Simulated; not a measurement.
**AlN: a line through an energy map**

How does the energy of AlN (P6_3mc, No. 186; 4 atoms in the cell) vary with amplitude of mode 5 (239 cm⁻¹), at amplitude of mode 4 (239 cm⁻¹) = −0.057 Å?

Program: an electronic-structure code. Level of theory: DFT LDA, scalar-relativistic, plane waves, PAW. These are calculated values, not measurements.

### Step 1. The structure to begin with

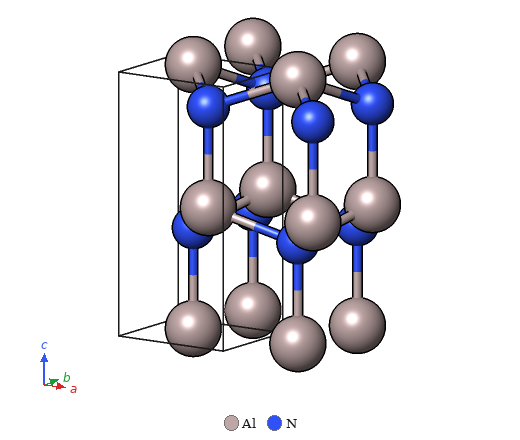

The starting structure, seen slightly off an axis (aluminium light grey, nitrogen blue). 2×2×1 cells are drawn. Atoms on the faces are drawn again on the opposite ones.

Structure file:

```cif
data_structure
_symmetry_space_group_name_H-M 'P 1'
_symmetry_Int_Tables_number 1
_cell_length_a 3.0886
_cell_length_b 3.0886
_cell_length_c 4.9436
_cell_angle_alpha 90.000
_cell_angle_beta 90.000
_cell_angle_gamma 120.000
_cell_volume 40.84
loop_
_atom_site_label
_atom_site_type_symbol
_atom_site_fract_x
_atom_site_fract_y
_atom_site_fract_z
_atom_site_occupancy
Al1 Al 0.33333 0.66667 0.00152 1
Al2 Al 0.66667 0.33333 0.50152 1
N1 N 0.33333 0.66667 0.38348 1
N2 N 0.66667 0.33333 0.88348 1
```

It is the result of an earlier relaxation at this level (volume 10.21 Å³/atom; gap on the mesh: 4.42 eV).

### Step 2. The scan

The energy is mapped over two normal modes frozen in (zone-centre modes of the cell shown).

First coordinate, amplitude of mode 4 (239 cm⁻¹), largest displacement: 7 values from −0.086 Å. Second coordinate, amplitude of mode 5 (239 cm⁻¹), largest displacement: 7 values from −0.086 Å.

Nothing else is relaxed (the cell and all other modes fixed). Energies count from the relaxed high-symmetry cell. Points are written as (first, second).

The modes come from a phonon run on the reference cell, made beforehand.

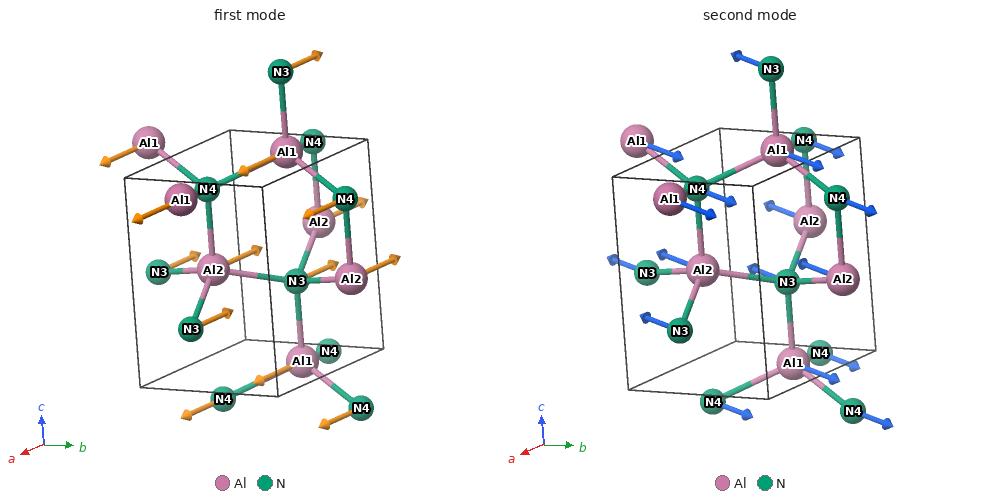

The reference structure; its two panels give the patterns of the first and the second mode as arrows.

The patterns, per unit of each coordinate (Å):

| atom | x1 | y1 | z1 | x2 | y2 | z2 |
| --- | --- | --- | --- | --- | --- | --- |
| Al1 | 1.000 | 0.000 | 0.000 | 0.000 | 1.000 | 0.000 |
| Al2 | -1.000 | 0.000 | 0.000 | 0.000 | -1.000 | 0.000 |
| N3 | -0.892 | 0.000 | 0.000 | 0.000 | -0.892 | 0.000 |
| N4 | 0.892 | 0.000 | 0.000 | 0.000 | 0.892 | 0.000 |

### Step 3. Point (−0.057 Å, −0.086 Å)

File input.yaml:

```yaml
crystal:
  lattice:
    - [3.0886152929, 0.0, 0.0]
    - [-1.5443076465, 2.6748193062, 0.0]
    - [0.0, 0.0, 4.9435842906]
  atoms:
    - { symbol: Al, position: [0.2987054781, 0.6345149621, 0.0015210182] }
    - { symbol: Al, position: [0.7012945219, 0.3654850379, 0.5015210182] }
    - { symbol: "N", position: [0.3642377222, 0.6953611606, 0.3834789818] }
    - { symbol: "N", position: [0.6357622778, 0.3046388394, 0.8834789818] }
basis:
  ecutwfc: 520.0
kpoints:
  mp_grid: { grid: [9, 9, 6] }
hamiltonian:
  xc: lda
  pseudopotentials: { kind: paw, paw: { folder: soft_1 } }
scf:
  occupations: { method: gaussian, width: 0.05 }
output:
  forces: true
  stress: true
  eigenvalues: true
```

The run is started by

```console
$ dft run input.yaml --threads 1 --pin off --max-ram 2048MiB --backend cpu --events-out ev --progress --plain --runs-dir out
```

What it wrote, cut to the lines that bear on the results:

```text
Warning: <dir> the record states the generating functional pbe (its physics header spells it `PBE`), which answers neither for hamiltonian.xc's functional nor for the lda family's — results may be inconsistent (PPs are generated against a specific XC)
[...]
Warning: RAYON_NUM_THREADS=1 ignored (pool sized by the plan → 1); use --threads N
[...]
Pseudopotentials: kind: paw
Pseudopotential: Al, paw, valence charge 3, recommended cutoff 420 eV (normal), <dir>
Pseudopotential: N, paw, valence charge 5, recommended cutoff 420 eV (normal), <dir>
Functional definition: SPW92
[...]
Crystal: 4 atoms, lattice volume = 40.841 Å³
Basis set: ecut = 520 eV, 1099 PW (Γ)
Bands: 12, of which v1, the nominal top of the filled ones, is band 8 counted from 1 (7 counted from 0)
Symmetry: 2 space group operations
Space group: P21 (ITA 4), of the structure as read, at distance tolerance 3.4e-5 Å
k-points: 164 of 486 (time reversal used)
[...]
SCF iter   1: F=—  HF=-1782.677096 eV  |F-HF|=—  |Δ(HF+E_count)|=         —  Δρ=1.37e-1  dr2=9.27e0  ethr=3.10e-3  ⟨swp⟩=5.4  Hψ=12240  notcnv=0
[...]
SCF iter   6: F=-1779.633607 eV  HF=-1779.633607 eV  |F-HF|=6.36e-9  |Δ(HF+E_count)|=   8.09e-8  Δρ=9.87e-6  dr2=1.77e-8  ethr=6.25e-10  ⟨swp⟩=5.0  Hψ=10373  notcnv=0
[...]
SCF converged after 6 iterations
Free energy (F): -1779.633607 eV
[...]
E sigma→0 (E₀):  -1779.633607 eV
Fermi energy:    9.313386 eV
[...]
--- Forces (eV/Å), atoms counted from 1 ---
  atom   1  Al     0.37151597     0.46834434     0.07545837
  atom   2  Al    -0.37151597    -0.46834434     0.07545837
  atom   3  N     -0.13255631    -0.23714844    -0.07542470
  atom   4  N      0.13255631     0.23714844    -0.07542470
[...]
--- Stress (GPa, compression-positive) ---
       -0.565734      -0.708554       0.000000
       -0.708555      -0.393299       0.000000
        0.000000       0.000000       0.037701
  P = ⅓ Tr σ = -0.3071 GPa (-3.071 kbar)
--- Band table (eV; the first three rows and the last of 164) ---
  k-point 0: bands = ["-8.0548", "-5.7647", "0.9738", "6.1757", "6.2682", "6.7053", "7.0260", "7.1698", "11.4569", "13.8189", "17.6005", "17.8430"]
[...]
```

Wall time 16 s (1 thread of Arm Neoverse N1, shared host); peak memory 0.38 GiB.

That is 86 meV from the zero.

### Step 4. Point (−0.057 Å, −0.057 Å)

File input.yaml:

```yaml
crystal:
  lattice:
    - [3.0886152929, 0.0, 0.0]
    - [-1.5443076465, 2.6748193062, 0.0]
    - [0.0, 0.0, 4.9435842906]
  atoms:
    - { symbol: Al, position: [0.3040703265, 0.6452446589, 0.0015210182] }
    - { symbol: Al, position: [0.6959296735, 0.3547553411, 0.5015210182] }
    - { symbol: "N", position: [0.3594497456, 0.6857852074, 0.3834789818] }
    - { symbol: "N", position: [0.6405502544, 0.3142147926, 0.8834789818] }
basis:
  ecutwfc: 520.0
kpoints:
  mp_grid: { grid: [9, 9, 6] }
hamiltonian:
  xc: lda
  pseudopotentials: { kind: paw, paw: { folder: soft_1 } }
scf:
  occupations: { method: gaussian, width: 0.05 }
output:
  forces: true
  stress: true
  eigenvalues: true
```

The run is started by

```console
$ dft run input.yaml --threads 1 --pin off --max-ram 2048MiB --backend cpu --events-out ev --progress --plain --runs-dir out
```

What it wrote, cut to the lines that bear on the results:

```text
Warning: <dir> the record states the generating functional pbe (its physics header spells it `PBE`), which answers neither for hamiltonian.xc's functional nor for the lda family's — results may be inconsistent (PPs are generated against a specific XC)
[...]
Warning: RAYON_NUM_THREADS=1 ignored (pool sized by the plan → 1); use --threads N
[...]
[... 4 set-up lines as earlier in the session ...]
[...]
Crystal: 4 atoms, lattice volume = 40.841 Å³
Basis set: ecut = 520 eV, 1099 PW (Γ)
Bands: 12, of which v1, the nominal top of the filled ones, is band 8 counted from 1 (7 counted from 0)
[... 2 set-up lines as earlier in the session ...]
k-points: 164 of 486 (time reversal used)
[...]
SCF iter   1: F=—  HF=-1782.718690 eV  |F-HF|=—  |Δ(HF+E_count)|=         —  Δρ=1.37e-1  dr2=9.29e0  ethr=3.10e-3  ⟨swp⟩=5.4  Hψ=12268  notcnv=0
[...]
SCF iter   6: F=-1779.666375 eV  HF=-1779.666375 eV  |F-HF|=4.21e-9  |Δ(HF+E_count)|=   8.85e-8  Δρ=9.29e-6  dr2=1.47e-8  ethr=6.25e-10  ⟨swp⟩=5.0  Hψ=10372  notcnv=0
[...]
SCF converged after 6 iterations
Free energy (F): -1779.666375 eV
[...]
E sigma→0 (E₀):  -1779.666375 eV
Fermi energy:    9.309081 eV
[...]
--- Forces (eV/Å), atoms counted from 1 ---
  atom   1  Al     0.35656803     0.32537556     0.04706322
  atom   2  Al    -0.35656803    -0.32537556     0.04706322
  atom   3  N     -0.13888499    -0.15205538    -0.04703472
  atom   4  N      0.13888499     0.15205538    -0.04703472
[...]
--- Stress (GPa, compression-positive) ---
       -0.489484      -0.529806       0.000000
       -0.529808      -0.107202       0.000000
        0.000000       0.000000       0.024378
  P = ⅓ Tr σ = -0.1908 GPa (-1.908 kbar)
--- Band table (eV; the first three rows and the last of 164) ---
  k-point 0: bands = ["-8.0586", "-5.7710", "0.9678", "6.1822", "6.2500", "6.7362", "6.9968", "7.1412", "11.4769", "13.8222", "17.6590", "17.8938"]
[...]
```

Run time: 16 s. Hardware: 1 thread of Arm Neoverse N1, shared host; peak memory 0.38 GiB.

Energy on the map's scale: 54 meV.

### Step 5. Grid point (−0.057 Å, −0.029 Å)

File input.yaml:

```yaml
crystal:
  lattice:
    - [3.0886152929, 0.0, 0.0]
    - [-1.5443076465, 2.6748193062, 0.0]
    - [0.0, 0.0, 4.9435842906]
  atoms:
    - { symbol: Al, position: [0.309416482, 0.6559369699, 0.0015210182] }
    - { symbol: Al, position: [0.690583518, 0.3440630301, 0.5015210182] }
    - { symbol: "N", position: [0.3546784519, 0.6762426199, 0.3834789818] }
    - { symbol: "N", position: [0.6453215481, 0.3237573801, 0.8834789818] }
basis:
  ecutwfc: 520.0
kpoints:
  mp_grid: { grid: [9, 9, 6] }
hamiltonian:
  xc: lda
  pseudopotentials: { kind: paw, paw: { folder: soft_1 } }
scf:
  occupations: { method: gaussian, width: 0.05 }
output:
  forces: true
  stress: true
  eigenvalues: true
```

The run is started by

```console
$ dft run input.yaml --threads 1 --pin off --max-ram 2048MiB --backend cpu --events-out ev --progress --plain --runs-dir out
```

What it wrote, cut to the lines that bear on the results:

```text
Warning: <dir> the record states the generating functional pbe (its physics header spells it `PBE`), which answers neither for hamiltonian.xc's functional nor for the lda family's — results may be inconsistent (PPs are generated against a specific XC)
[...]
Warning: RAYON_NUM_THREADS=1 ignored (pool sized by the plan → 1); use --threads N
[...]
[... 4 set-up lines as earlier in the session ...]
[...]
Crystal: 4 atoms, lattice volume = 40.841 Å³
Basis set: ecut = 520 eV, 1099 PW (Γ)
Bands: 12, of which v1, the nominal top of the filled ones, is band 8 counted from 1 (7 counted from 0)
[... 2 set-up lines as earlier in the session ...]
k-points: 164 of 486 (time reversal used)
[...]
SCF iter   1: F=—  HF=-1782.744109 eV  |F-HF|=—  |Δ(HF+E_count)|=         —  Δρ=1.37e-1  dr2=9.30e0  ethr=3.10e-3  ⟨swp⟩=5.4  Hψ=12241  notcnv=0
[...]
SCF iter   6: F=-1779.686398 eV  HF=-1779.686398 eV  |F-HF|=2.55e-9  |Δ(HF+E_count)|=   7.74e-8  Δρ=8.70e-6  dr2=1.18e-8  ethr=6.25e-10  ⟨swp⟩=5.1  Hψ=10361  notcnv=0
[...]
SCF converged after 6 iterations
Free energy (F): -1779.686398 eV
[...]
E sigma→0 (E₀):  -1779.686398 eV
Fermi energy:    9.306513 eV
[...]
--- Forces (eV/Å), atoms counted from 1 ---
  atom   1  Al     0.34131974     0.17482987     0.02959104
  atom   2  Al    -0.34131974    -0.17482987     0.02959104
  atom   3  N     -0.14523625    -0.07112182    -0.02956761
  atom   4  N      0.14523625     0.07112182    -0.02956761
[...]
--- Stress (GPa, compression-positive) ---
       -0.406721      -0.356514       0.000000
       -0.356515       0.034076       0.000000
        0.000000       0.000000       0.009228
  P = ⅓ Tr σ = -0.1211 GPa (-1.211 kbar)
--- Band table (eV; the first three rows and the last of 164) ---
  k-point 0: bands = ["-8.0610", "-5.7747", "0.9643", "6.1866", "6.2397", "6.7627", "6.9705", "7.1237", "11.4893", "13.8254", "17.6936", "17.9500"]
[...]
```

Wall time 16 s (1 thread of Arm Neoverse N1, shared host); peak memory 0.38 GiB.

On the map this point reads 34 meV.

### Step 6. Grid point (−0.057 Å, 0.000 Å)

File input.yaml:

```yaml
crystal:
  lattice:
    - [3.0886152929, 0.0, 0.0]
    - [-1.5443076465, 2.6748193062, 0.0]
    - [0.0, 0.0, 4.9435842906]
  atoms:
    - { symbol: Al, position: [0.3147813304, 0.6666666667, 0.0015210182] }
    - { symbol: Al, position: [0.6852186696, 0.3333333333, 0.5015210182] }
    - { symbol: "N", position: [0.3498904753, 0.6666666667, 0.3834789818] }
    - { symbol: "N", position: [0.6501095247, 0.3333333333, 0.8834789818] }
basis:
  ecutwfc: 520.0
kpoints:
  mp_grid: { grid: [9, 9, 6] }
hamiltonian:
  xc: lda
  pseudopotentials: { kind: paw, paw: { folder: soft_1 } }
scf:
  occupations: { method: gaussian, width: 0.05 }
output:
  forces: true
  stress: true
  eigenvalues: true
```

The run is started by

```console
$ dft run input.yaml --threads 1 --pin off --max-ram 2048MiB --backend cpu --events-out ev --progress --plain --runs-dir out
```

What it wrote, cut to the lines that bear on the results:

```text
[...]
SCF converged after 6 iterations
Free energy (F): -1779.693543 eV
[...]
E sigma→0 (E₀):  -1779.693543 eV
Fermi energy:    9.305728 eV
[...]
--- Forces (eV/Å), atoms counted from 1 ---
  atom   1  Al     0.32578381     0.01566600     0.02359874
  atom   2  Al    -0.32578381    -0.01566600     0.02359874
  atom   3  N     -0.15175093     0.00655163    -0.02357359
  atom   4  N      0.15175093    -0.00655163    -0.02357359
[...]
--- Stress (GPa, compression-positive) ---
       -0.313521      -0.186601       0.000000
       -0.186602       0.024531       0.000000
        0.000000       0.000000      -0.007717
  P = ⅓ Tr σ = -0.0989 GPa (-0.989 kbar)
--- Band table (eV; the first three rows and the last of 164) ---
  k-point 0: bands = ["-8.0617", "-5.7758", "0.9630", "6.1855", "6.2398", "6.7775", "6.9549", "7.1176", "11.4939", "13.8276", "17.7020", "17.9936"]
[...]
```

It took 16 s on 1 thread of Arm Neoverse N1, shared host; peak memory 0.38 GiB.

That is 26 meV from the zero.

### Step 7. The run at (−0.057 Å, 0.029 Å)

File input.yaml:

```yaml
crystal:
  lattice:
    - [3.0886152929, 0.0, 0.0]
    - [-1.5443076465, 2.6748193062, 0.0]
    - [0.0, 0.0, 4.9435842906]
  atoms:
    - { symbol: Al, position: [0.3201461788, 0.6773963634, 0.0015210182] }
    - { symbol: Al, position: [0.6798538212, 0.3226036366, 0.5015210182] }
    - { symbol: "N", position: [0.3451024987, 0.6570907135, 0.3834789818] }
    - { symbol: "N", position: [0.6548975013, 0.3429092865, 0.8834789818] }
basis:
  ecutwfc: 520.0
kpoints:
  mp_grid: { grid: [9, 9, 6] }
hamiltonian:
  xc: lda
  pseudopotentials: { kind: paw, paw: { folder: soft_1 } }
scf:
  occupations: { method: gaussian, width: 0.05 }
output:
  forces: true
  stress: true
  eigenvalues: true
```

The run is started by

```console
$ dft run input.yaml --threads 1 --pin off --max-ram 2048MiB --backend cpu --events-out ev --progress --plain --runs-dir out
```

What it wrote, cut to the lines that bear on the results:

```text
Warning: <dir> the record states the generating functional pbe (its physics header spells it `PBE`), which answers neither for hamiltonian.xc's functional nor for the lda family's — results may be inconsistent (PPs are generated against a specific XC)
[...]
Warning: RAYON_NUM_THREADS=1 ignored (pool sized by the plan → 1); use --threads N
[...]
[... 4 set-up lines as earlier in the session ...]
[...]
Crystal: 4 atoms, lattice volume = 40.841 Å³
Basis set: ecut = 520 eV, 1099 PW (Γ)
Bands: 12, of which v1, the nominal top of the filled ones, is band 8 counted from 1 (7 counted from 0)
[... 2 set-up lines as earlier in the session ...]
k-points: 164 of 486 (time reversal used)
[...]
SCF iter   1: F=—  HF=-1782.745217 eV  |F-HF|=—  |Δ(HF+E_count)|=         —  Δρ=1.37e-1  dr2=9.30e0  ethr=3.10e-3  ⟨swp⟩=5.4  Hψ=12213  notcnv=0
[...]
SCF iter   6: F=-1779.687428 eV  HF=-1779.687428 eV  |F-HF|=2.77e-9  |Δ(HF+E_count)|=   7.57e-8  Δρ=8.43e-6  dr2=1.10e-8  ethr=6.25e-10  ⟨swp⟩=5.0  Hψ=10377  notcnv=0
[...]
SCF converged after 6 iterations
Free energy (F): -1779.687428 eV
[...]
E sigma→0 (E₀):  -1779.687428 eV
Fermi energy:    9.306741 eV
[...]
--- Forces (eV/Å), atoms counted from 1 ---
  atom   1  Al     0.31010760    -0.15145478     0.02943154
  atom   2  Al    -0.31010760     0.15145478     0.02943154
  atom   3  N     -0.15845373     0.08098829    -0.02940313
  atom   4  N      0.15845373    -0.08098829    -0.02940313
[...]
--- Stress (GPa, compression-positive) ---
       -0.207919      -0.019648       0.000000
       -0.019649      -0.143924       0.000000
        0.000000       0.000000      -0.020808
  P = ⅓ Tr σ = -0.1242 GPa (-1.242 kbar)
--- Band table (eV; the first three rows and the last of 164) ---
  k-point 0: bands = ["-8.0609", "-5.7744", "0.9642", "6.1806", "6.2480", "6.7716", "6.9597", "7.1233", "11.4902", "13.8280", "17.6864", "17.9938"]
[...]
```

Run time: 16 s. Hardware: 1 thread of Arm Neoverse N1, shared host; peak memory 0.38 GiB.

That is 33 meV from the zero.

### Step 8. Point (−0.057 Å, 0.057 Å)

File input.yaml:

```yaml
crystal:
  lattice:
    - [3.0886152929, 0.0, 0.0]
    - [-1.5443076465, 2.6748193062, 0.0]
    - [0.0, 0.0, 4.9435842906]
  atoms:
    - { symbol: Al, position: [0.3254923343, 0.6880886745, 0.0015210182] }
    - { symbol: Al, position: [0.6745076657, 0.3119113255, 0.5015210182] }
    - { symbol: "N", position: [0.3403312049, 0.647548126, 0.3834789818] }
    - { symbol: "N", position: [0.6596687951, 0.352451874, 0.8834789818] }
basis:
  ecutwfc: 520.0
kpoints:
  mp_grid: { grid: [9, 9, 6] }
hamiltonian:
  xc: lda
  pseudopotentials: { kind: paw, paw: { folder: soft_1 } }
scf:
  occupations: { method: gaussian, width: 0.05 }
output:
  forces: true
  stress: true
  eigenvalues: true
```

The run is started by

```console
$ dft run input.yaml --threads 1 --pin off --max-ram 2048MiB --backend cpu --events-out ev --progress --plain --runs-dir out
```

What it wrote, cut to the lines that bear on the results:

```text
[...]
SCF converged after 6 iterations
Free energy (F): -1779.667858 eV
[...]
E sigma→0 (E₀):  -1779.667858 eV
Fermi energy:    9.309438 eV
[...]
--- Forces (eV/Å), atoms counted from 1 ---
  atom   1  Al     0.29440623    -0.32558019     0.04683585
  atom   2  Al    -0.29440623     0.32558019     0.04683585
  atom   3  N     -0.16533409     0.15214567    -0.04680666
  atom   4  N      0.16533409    -0.15214567    -0.04680666
[...]
--- Stress (GPa, compression-positive) ---
       -0.089393       0.144827       0.000000
        0.144826      -0.477192       0.000000
        0.000000       0.000000      -0.019045
  P = ⅓ Tr σ = -0.1952 GPa (-1.952 kbar)
--- Band table (eV; the first three rows and the last of 164) ---
  k-point 0: bands = ["-8.0586", "-5.7707", "0.9678", "6.1760", "6.2597", "6.7462", "6.9841", "7.1408", "11.4781", "13.8260", "17.6502", "17.9442"]
[...]
```

It took 16 s on 1 thread of Arm Neoverse N1, shared host; peak memory 0.38 GiB.

On the map this point reads 52 meV.

### Step 9. Point (−0.057 Å, 0.086 Å)

File input.yaml:

```yaml
crystal:
  lattice:
    - [3.0886152929, 0.0, 0.0]
    - [-1.5443076465, 2.6748193062, 0.0]
    - [0.0, 0.0, 4.9435842906]
  atoms:
    - { symbol: Al, position: [0.3308571827, 0.6988183712, 0.0015210182] }
    - { symbol: Al, position: [0.6691428173, 0.3011816288, 0.5015210182] }
    - { symbol: "N", position: [0.3355432283, 0.6379721728, 0.3834789818] }
    - { symbol: "N", position: [0.6644567717, 0.3620278272, 0.8834789818] }
basis:
  ecutwfc: 520.0
kpoints:
  mp_grid: { grid: [9, 9, 6] }
hamiltonian:
  xc: lda
  pseudopotentials: { kind: paw, paw: { folder: soft_1 } }
scf:
  occupations: { method: gaussian, width: 0.05 }
output:
  forces: true
  stress: true
  eigenvalues: true
```

The run is started by

```console
$ dft run input.yaml --threads 1 --pin off --max-ram 2048MiB --backend cpu --events-out ev --progress --plain --runs-dir out
```

What it wrote, cut to the lines that bear on the results:

```text
[...]
SCF converged after 6 iterations
Free energy (F): -1779.634427 eV
[...]
E sigma→0 (E₀):  -1779.634427 eV
Fermi energy:    9.313606 eV
[...]
--- Forces (eV/Å), atoms counted from 1 ---
  atom   1  Al     0.27858705    -0.50734497     0.07533234
  atom   2  Al    -0.27858705     0.50734497     0.07533234
  atom   3  N     -0.17244348     0.22059548    -0.07529941
  atom   4  N      0.17244348    -0.22059548    -0.07529941
[...]
--- Stress (GPa, compression-positive) ---
        0.042582       0.308901       0.000000
        0.308900      -0.984886       0.000000
        0.000000       0.000000       0.013568
  P = ⅓ Tr σ = -0.3096 GPa (-3.096 kbar)
--- Band table (eV; the first three rows and the last of 164) ---
  k-point 0: bands = ["-8.0548", "-5.7645", "0.9738", "6.1733", "6.2725", "6.7095", "7.0203", "7.1696", "11.4576", "13.8210", "17.5969", "17.8646"]
[...]
```

Run time: 16 s. Hardware: 1 thread of Arm Neoverse N1, shared host; peak memory 0.38 GiB.

Energy on the map's scale: 86 meV.

### Step 10. Results

| amplitude of mode 5 (239 cm⁻¹), largest displacement (Å) | step | energy (meV) | slope (meV per Å) | pressure (GPa) | band gap on the k-mesh (eV) | largest force on an atom (eV/Å) |
| --- | --- | --- | --- | --- | --- | --- |
| −0.086 | 3 | 86 | −1360 | −0.31 | 4.287 | 0.60 |
| −0.057 | 4 | 54 | −922 | −0.19 | 4.336 | 0.48 |
| −0.029 | 5 | 34 | −477 | −0.12 | 4.366 | 0.39 |
| 0.000 | 6 | 26 | −20 | −0.10 | 4.376 | 0.33 |
| 0.029 | 7 | 33 | 447 | −0.12 | 4.367 | 0.35 |
| 0.057 | 8 | 52 | 923 | −0.20 | 4.337 | 0.44 |
| 0.086 | 9 | 86 | 1408 | −0.31 | 4.288 | 0.58 |

Energies count from the relaxed high-symmetry cell. Slopes come from the forces (and the stress, where the cell changes), not from differences of energies.

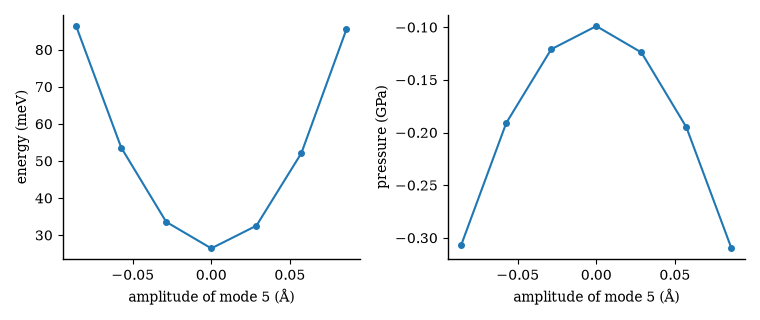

Energy and pressure along the line.

What this shows: Along the line the energy is lowest at 0.000 Å, 26 meV from the zero. Energies and slopes round the minimum, fitted together, put the minimum at 0.0013 Å, with a curvature of about 16000 meV per Å². The highest point computed, at −0.086 Å, lies 60 meV above the lowest. This is one cut through a surface in two coordinates; the map's lowest point lies off it. With the other coordinates free, the energies away from the reference would be the same or lower.

These are semilocal Kohn-Sham gaps, which aren't the measured quantity. Such gaps usually fall short of the measured ones.
